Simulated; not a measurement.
# Ba₂ZnP₂: density of states, LDA and PBEsol

Ba₂ZnP₂ (space group Ibam, No. 72), a = 6.756 Å, b = 13.108 Å and c = 6.385 Å. The same cell was run with LDA and PBEsol. Each set counts from its own valence-band top. Curves are smoothed (Gaussian, σ = 0.1 eV).

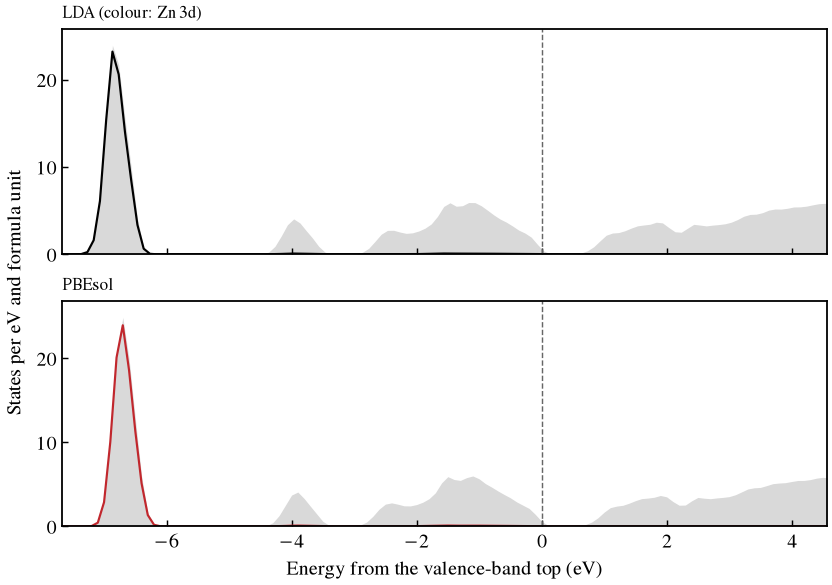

Means are taken over the group of filled bands that holds most of a shell.

| level | gap (eV) | mean energy of filled Zn 3d (eV) | mean energy of filled Ba 5s (eV) |
| --- | --- | --- | --- |
| LDA | 0.57 | −6.80 | −27.47 |
| PBEsol | 0.60 | −6.69 | −27.40 |

The gap is 0.03 eV wider with PBEsol. Counted from the valence-band top, the filled Zn 3d states lie at −6.69 eV on average with PBEsol and at −6.80 eV with LDA.

Values given without a source come from calculations.

Measured cost of the runs behind these results (SCF, bands and DOS, Ba2ZnP2, 10 atoms, k-mesh 6×6×6, cutoff 420 eV, dense mesh 10×10×10), all on 4 threads of Arm Neoverse V2, shared host:

| level | wall time |
| --- | --- |
| LDA | 82 s |
| PBEsol | 81 s |
